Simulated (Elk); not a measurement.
## Does SrFeO3 carry moments in Elk?

Wanted: the moments of SrFeO3 and the energy gained by spin polarisation.

Program: Elk 11.2.3 (patched build). Level of theory: PBE with U = 5.40 eV, J = 0.90 eV on Fe d; all-electron APW+lo, Dirac cores, scalar-relativistic bands. Results are calculated unless marked as measured.

**Measured values to reproduce.**

For SrFeO3, cubic perovskite (floating-zone crystal annealed at 5 kbar oxygen, 2 K), “Neutron diffraction study of spin and charge ordering in SrFeO(3-delta)” (2012, arxiv:1207.0921) gives, by single-crystal neutron diffraction: moment (ordered Fe4+ moment in helical phase I) 2.96 ± 0.012 μB.

### 1. Starting point

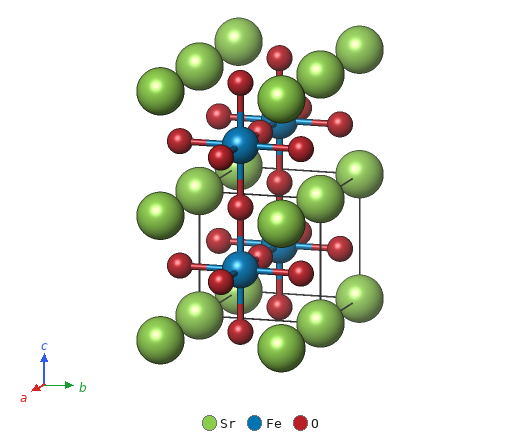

The starting structure, seen slightly off an axis (strontium green, iron blue, oxygen red). 2×1×2 cells are drawn. Some periodic images of atoms are drawn too.

Coordinates:

```cif
data_structure
_symmetry_space_group_name_H-M 'P 1'
_symmetry_Int_Tables_number 1
_cell_length_a 3.8288
_cell_length_b 3.8288
_cell_length_c 3.8288
_cell_angle_alpha 90.000
_cell_angle_beta 90.000
_cell_angle_gamma 90.000
_cell_volume 56.13
loop_
_atom_site_label
_atom_site_type_symbol
_atom_site_fract_x
_atom_site_fract_y
_atom_site_fract_z
_atom_site_occupancy
Sr1 Sr 0.00000 0.00000 0.00000 1
Fe2 Fe 0.50000 0.50000 0.50000 1
O3 O 0.00000 0.50000 0.50000 1
O4 O 0.50000 0.00000 0.50000 1
O5 O 0.50000 0.50000 0.00000 1
```

The cell comes from a database of computed structures and need not be the stable phase.

### 2. Run 1 (ferro +)

Parallel moments need no larger cell; this start tests for a ferromagnetic state only. A Hubbard term is added for the open shell, at a value in common use.

The last three numbers of an atom's line are a seed field in its sphere. It points against the wanted moment and shrinks by the factor reducebf each loop.

Contents of elk.in:

```
tasks
  0

xctype
  20

reducebf
  0.6

epsengy
  1e-05

maxscl
  100

rgkmax
  7.0

nempty
  12

swidth
  0.003

lmaxi
  3

spinpol
  .true.

sppath
  './'

avec
  7.23540945153 0.00000000000 0.00000000000
  0.00000000000 7.23540945153 0.00000000000
  0.00000000000 0.00000000000 7.23540945153

atoms
  3
  'Sr.in'
  1
  0.0000000000 0.0000000000 0.0000000000   0.000000 0.000000 0.000000
  'Fe.in'
  1
  0.5000000000 0.5000000000 0.5000000000   0.000000 0.000000 -0.600000
  'O.in'
  3
  0.0000000000 0.5000000000 0.5000000000   0.000000 0.000000 0.000000
  0.5000000000 0.0000000000 0.5000000000   0.000000 0.000000 0.000000
  0.5000000000 0.5000000000 0.0000000000   0.000000 0.000000 0.000000

ngridk
  6 6 6

dft+u
  1 1
  2 2 0.198446 0.033074
```

The run is started by

```bash
$ OMP_NUM_THREADS=2 elk
```

Numbers of over 12 decimals in the logs are rounded to 6 here.

The program printed:

```text
Warning(gndstate): forces or DFT+U at lmaxo under 8 : 6
  [figures from our tests cut]: type lmaxo 8 and lmaxapw 10

--- INFO.OUT ---
┌─────────────────────────┐
│ Elk code version 11.2.3 │
└─────────────────────────┘

All units are atomic (Hartree, Bohr, etc.)

┌─────────────────────────────────────────────────┐
│ Ground-state run starting from atomic densities │
└─────────────────────────────────────────────────┘

Lattice vectors :
   7.235409452       0.000000000       0.000000000
   0.000000000       7.235409452       0.000000000
   0.000000000       0.000000000       7.235409452

Reciprocal lattice vectors :
  0.8683938828       0.000000000       0.000000000
   0.000000000      0.8683938828       0.000000000
   0.000000000       0.000000000      0.8683938828

Unit cell volume      :    378.7820050
Brillouin zone volume :   0.6548627183

Muffin-tin inner radius fraction :   0.1000000000E-01

Nuclei treated as point charges

Species : 1 (Sr)
 parameters loaded from : Sr.in
 name : strontium
 nuclear charge    :   -38.00000000
 electronic charge :    38.00000000
 atomic mass :    159721.4892
 muffin-tin radius :    2.600000000
 number of radial points in muffin-tin :   1193
 inner part over the whole radius :   0.9909106339E-02
 number on inner part of muffin-tin    :    847
 approximate nuclear radius :   0.8067967193E-04
 number of mesh points to nuclear radius :    415
 atomic positions (lattice), magnetic fields (Cartesian) :
  1 :   0.00000000  0.00000000  0.00000000    0.00000000  0.00000000  0.00000000

Species : 2 (Fe)
 parameters loaded from : Fe.in
 name : iron
 nuclear charge    :   -26.00000000
 electronic charge :    26.00000000
 atomic mass :    101799.2075
 muffin-tin radius :    2.038688415
 number of radial points in muffin-tin :    993
 inner part over the whole radius :   0.9910363824E-02
 number on inner part of muffin-tin    :    697
 approximate nuclear radius :   0.7160107270E-04
 number of mesh points to nuclear radius :    335
 atomic positions (lattice), magnetic fields (Cartesian) :
  1 :   0.50000000  0.50000000  0.50000000    0.00000000  0.00000000 -0.60000000

Species : 3 (O)
 parameters loaded from : O.in
 name : oxygen
 nuclear charge    :   -8.000000000
 electronic charge :    8.000000000
 atomic mass :    29165.12205
 muffin-tin radius :    1.529016311
 number of radial points in muffin-tin :    593
 inner part over the whole radius :   0.9975473927E-02
 number on inner part of muffin-tin    :    406
 approximate nuclear radius :   0.5115538663E-04
 number of mesh points to nuclear radius :    175
 atomic positions (lattice), magnetic fields (Cartesian) :
  1 :   0.00000000  0.50000000  0.50000000    0.00000000  0.00000000  0.00000000
  2 :   0.50000000  0.00000000  0.50000000    0.00000000  0.00000000  0.00000000
  3 :   0.50000000  0.50000000  0.00000000    0.00000000  0.00000000  0.00000000

Total number of atoms per unit cell :    5
Total muffin-tin volume :    154.0357206
 ratio of muffin-tin to unit cell volume :   0.4066606083

Spin treatment :
 spin-polarised
 global magnetic field (Cartesian) :    0.000000000       0.000000000       0.000000000
 collinear magnetisation in z-direction

Number of Bravais lattice symmetries :   48
Number of crystal symmetries         :   48
Crystal has inversion symmetry
Real symmetric eigensolver will be used

k-point grid :      6     6     6
k-point offset :    0.000000000       0.000000000       0.000000000
k-point set is reduced with full crystal symmetry group
Total number of k-points :       20

Muffin-tin radius times maximum |G+k| :    7.000000000
 using average radius
Maximum |G+k| for APW functions       :    3.793734710
Maximum (1/2)|G+k|²                   :    7.196211524
Maximum |G| for potential and density :    12.00000000
Constant for pseudocharge density :    8
 order of it for each species :   15  15  15
 order of it for pair densities of each species (exact exchange by exxq0 0: 15) :   15  12   5
Radial integration step length :    1

G-vector grid sizes :     28    28    28
Number of G-vectors :    11067

Maximum angular momentum used for
 APW functions            :    8
 outer part of muffin-tin :    6
 inner part of muffin-tin :    3

Total nuclear charge    :   -88.00000000
Total core charge       :    44.00000000
Total valence charge    :    44.00000000
Total excess charge     :    0.000000000
Total electronic charge :    88.00000000

Effective Wigner radius, rₛ :    1.009111957

Number of empty states         :     60
Total number of valence states :    166
Total number of core states    :     44

Third-order local-orbitals added for an l without core states : T
Total number of local-orbitals :     55

Exchange-correlation functional :     20     0     0
 Perdew-Burke-Ernzerhof, Phys. Rev. Lett. 77, 3865 (1996)
 gradient requirement :    1
 generalised gradient approximation (GGA)

DFT+U calculation
 fully localised limit (FLL)
 see Phys. Rev. B 52, R5467 (1995)
 species : 2 (Fe), l = 2, U =   0.19844600, J =   0.03307400

Smearing type :    3
 Fermi-Dirac
Smearing width :   0.3000000000E-02
Effective electronic temperature (K) :    947.3250744

Mixing type :    3
 Broyden mixing, J. Phys. A: Math. Gen. 17, L317 (1984)

Kohn-Sham potential initialised from atomic data

┌──────────────────────────────┐
│ Self-consistent loop started │
└──────────────────────────────┘

┌─────────────────┐
│ Loop number : 1 │
└─────────────────┘

Energies :
 Fermi                       :     0.172789
 sum of occupied eigenvalues :     -2727.6993009289
 electron kinetic            :      4785.9716462582
 core electron kinetic       :      4553.6182051186
 Coulomb                     :     -9278.2985810320
 Coulomb potential           :     -7274.7581754247
 nuclear-nuclear             :     -659.97597515106
 electron-nuclear            :     -9977.5458914934
 Hartree                     :      1359.2232856124
 Madelung                    :     -5640.9194933197
 xc potential                :     -238.73517504525
 xc effective B-field        :    -0.240853
 external B-field            :      0.000000
 exchange                    :     -182.89756455310
 correlation                 :     -3.907298
 DFT+U                       :     0.266087
 electron entropic           :    -0.12658925274283E-02
 total energy                :     -4678.8669764492
 (external B-field energy excluded from total)

Density of states at Fermi energy :    44.11541928
 (states/Hartree/unit cell)

Estimated indirect band gap :   0.7445146014E-02
 from k-point 4 to k-point 14
Estimated direct band gap   :   0.1097829255E-01
 at k-point 3

Charges :
 core                        :    44.00000000
[...]
atom 3                    :   0.5812035760E-01
 total in muffin-tins        :    3.449201793
 total moment                :    3.666320179

┌─────────────────┐
│ Loop number : 2 │
└─────────────────┘

Energies :
 Fermi                       :     0.175115
 sum of occupied eigenvalues :     -2727.8990806738
 electron kinetic            :      4782.6165976899
 core electron kinetic       :      4551.1910475799
 Coulomb                     :     -9278.7840569267
 Coulomb potential           :     -7274.7986562353
 nuclear-nuclear             :     -659.97597515106
 electron-nuclear            :     -9978.4701989040
 Hartree                     :      1359.6621171283
 Madelung                    :     -5641.3847288090
 xc potential                :     -235.14824751890
 xc effective B-field        :    -0.304261
 external B-field            :      0.000000
 exchange                    :     -182.98693120926
 correlation                 :     -3.903271
 DFT+U                       :     0.282903
 electron entropic           :    -0.43751757037309E-03
 total energy                :     -4682.7751954931
 (external B-field energy excluded from total)

Density of states at Fermi energy :    13.57994534
 (states/Hartree/unit cell)

Estimated indirect band gap :   0.9675400101E-02
 from k-point 16 to k-point 4
Estimated direct band gap   :   0.3598866308E-01
 at k-point 12

Charges :
 core                        :    44.00000000
 valence                     :    44.00000000
 interstitial                :    6.878837885
 muffin-tins (core leakage)
  species : 1 (Sr)
   atom 1                    :    35.92502731     (  0.2925692281E-04)
  species : 2 (Fe)
   atom 1                    :    22.90636971     ( -0.2164178508E-06)
  species : 3 (O)
   atom 1                    :    7.429921699     ( -0.9052964600E-08)
   atom 2                    :    7.429921699     ( -0.9052964600E-08)
   atom 3                    :    7.429921699     ( -0.9052964600E-08)
 total in muffin-tins        :    81.12116212
 total calculated charge     :    87.99952852
 total charge                :    88.00000000
 error                       :   0.4714750422E-03

Moments :
 interstitial                :   0.2137055809
 muffin-tins
  species : 1 (Sr)
   atom 1                    :   0.4451883732E-02
  species : 2 (Fe)
   atom 1                    :    3.675374407
  species : 3 (O)
   atom 1                    :   0.3546160116E-01
   atom 2                    :   0.3546160116E-01
   atom 3                    :   0.3546160116E-01
 total in muffin-tins        :    3.786211094
 total moment                :    3.999916675

RMS change in Kohn-Sham potential (target) :    2.913169132     (  0.1000000000E-05)
Absolute change in total energy (target)   :    3.908219044     (  0.1000000000E-04)

[... loops 3 to 22 left out ...]

┌──────────────────┐
│ Loop number : 23 │
└──────────────────┘

Energies :
 Fermi                       :     0.251978
 sum of occupied eigenvalues :     -2717.9605343091
 electron kinetic            :      4790.8547225751
 core electron kinetic       :      4552.9565260952
 Coulomb                     :     -9282.7132493097
 Coulomb potential           :     -7265.9519034432
 nuclear-nuclear             :     -659.97597515106
 electron-nuclear            :     -9994.9918871015
 Hartree                     :      1372.2546129429
 Madelung                    :     -5649.7372975881
 xc potential                :     -242.56071179664
 xc effective B-field        :    -0.302641
 external B-field            :      0.000000
 exchange                    :     -183.00866568371
 correlation                 :     -3.927702
 DFT+U                       :     0.353757
 electron entropic           :    -0.55173815512725E-03
 total energy                :     -4678.4416885700
 (external B-field energy excluded from total)

Density of states at Fermi energy :    15.32520896
 (states/Hartree/unit cell)

Estimated indirect band gap :   0.8970657817E-02
 from k-point 20 to k-point 6
Estimated direct band gap   :   0.2958706788E-01
 at k-point 12

Charges :
 core                        :    44.00000000
 valence                     :    44.00000000
 interstitial                :    7.193904937
 muffin-tins (core leakage)
  species : 1 (Sr)
   atom 1                    :    36.03329129     (  0.2842345960E-04)
  species : 2 (Fe)
   atom 1                    :    23.95523286     ( -0.2164205597E-06)
  species : 3 (O)
   atom 1                    :    6.939190305     ( -0.2375273311E-08)
   atom 2                    :    6.939190305     ( -0.2375273311E-08)
   atom 3                    :    6.939190305     ( -0.2375273311E-08)
 total in muffin-tins        :    80.80609506
 total calculated charge     :    87.99968323
 total charge                :    88.00000000
 error                       :   0.3167700955E-03

Moments :
 interstitial                :   0.1446876035
 muffin-tins
  species : 1 (Sr)
   atom 1                    :   0.7830191953E-02
  species : 2 (Fe)
   atom 1                    :    3.696373461
  species : 3 (O)
   atom 1                    :   0.7382847278E-01
   atom 2                    :   0.7382847278E-01
   atom 3                    :   0.7382847278E-01
 total in muffin-tins        :    3.925689071
 total moment                :    4.070376675

RMS change in Kohn-Sham potential (target) :   0.5896698846E-06 (  0.1000000000E-05)
Absolute change in total energy (target)   :   0.5210537893E-05 (  0.1000000000E-04)

Convergence targets achieved

┌──────────────────┐
│ Loop number : 24 │
└──────────────────┘

Energies :
 Fermi                       :     0.251978
 sum of occupied eigenvalues :     -2717.9605438870
 electron kinetic            :      4790.8547281331
 core electron kinetic       :      4552.9565215180
 Coulomb                     :     -9282.7132639475
 Coulomb potential           :     -7265.9518952041
 nuclear-nuclear             :     -659.97597515106
 electron-nuclear            :     -9994.9919248826
 Hartree                     :      1372.2546360862
 Madelung                    :     -5649.7373163454
 xc potential                :     -242.56073688337
 xc effective B-field        :    -0.302640
 external B-field            :      0.000000
 exchange                    :     -183.00866627824
 correlation                 :     -3.927702
 DFT+U                       :     0.353757
 electron entropic           :    -0.55173791024057E-03
 total energy                :     -4678.4416983935
 (external B-field energy excluded from total)

Density of states at Fermi energy :    15.32516261
 (states/Hartree/unit cell)

Estimated indirect band gap :   0.8970872764E-02
 from k-point 20 to k-point 6
Estimated direct band gap   :   0.2958708883E-01
 at k-point 12

Charges :
 core                        :    44.00000000
 valence                     :    44.00000000
 interstitial                :    7.193904370
 muffin-tins (core leakage)
  species : 1 (Sr)
   atom 1                    :    36.03329124     (  0.2842346202E-04)
  species : 2 (Fe)
   atom 1                    :    23.95523433     ( -0.2164208617E-06)
  species : 3 (O)
   atom 1                    :    6.939190023     ( -0.2375450503E-08)
   atom 2                    :    6.939190023     ( -0.2375450503E-08)
   atom 3                    :    6.939190023     ( -0.2375450503E-08)
 total in muffin-tins        :    80.80609563
 total calculated charge     :    87.99968323
 total charge                :    88.00000000
 error                       :   0.3167698787E-03

Moments :
 interstitial                :   0.1446887760
 muffin-tins
  species : 1 (Sr)
   atom 1                    :   0.7830380212E-02
  species : 2 (Fe)
   atom 1                    :    3.696368097
  species : 3 (O)
   atom 1                    :   0.7382926898E-01
   atom 2                    :   0.7382926898E-01
   atom 3                    :   0.7382926898E-01
 total in muffin-tins        :    3.925686285
 total moment                :    4.070375061

┌──────────────────────────────┐
│ Self-consistent loop stopped │
└──────────────────────────────┘

Warning : forces or DFT+U at lmaxo under 8 : 6

Wrote STATE.OUT
```

Elapsed: 5.6 min, on 2 threads of Arm Neoverse V1, shared host; peak memory 0.25 GiB; 11 min of CPU time.

Spin moment in the muffin-tin sphere by atom:

| atom | spin moment in the muffin-tin sphere (μB) |
| --- | --- |
| Sr1 | 0.01 |
| Fe2 | 3.70 |
| O3 | 0.07 |
| O4 | 0.07 |
| O5 | 0.07 |

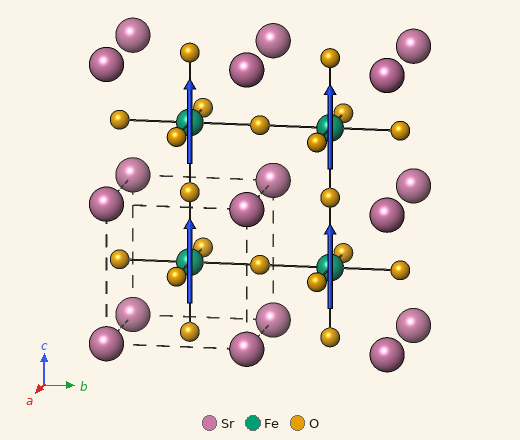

Spin moment in the muffin-tin sphere as arrows, the longest 3.70 μB. Up and down stand for the sign. Arrows give size and sign along the axis of quantisation, drawn up and down the page. 1×2×2 cells are drawn. Some periodic images of atoms are drawn too.

This step gave:

```yaml
density_of_states_at_the_fermi_level: 0.5632 states/eV/cell
moment_between_the_spheres: 0.1447 μB
magnetization: 4.070 μB
final_state: ferromagnetic
```

After 24 cycles the largest moment stands at 3.70 μB.

(Continued in part 2 of 2.)

[Logs and program files are shortened in this print: banners, set-up blocks, solver, clock and traceback lines can be left out without a mark of their own.]

[Logs are printed without paths, hosts, clocks, repeated set-up lines and the standing remarks that a program may print on its own settings, such as how far it seeks lower states.]

[Hosts, paths, dates, database ids (printed as entryN), source tags and the programs' standing remarks are cut or masked in the printed files.]

[Where a cell is said to come from a database of computed structures, the database is the Materials Project.]
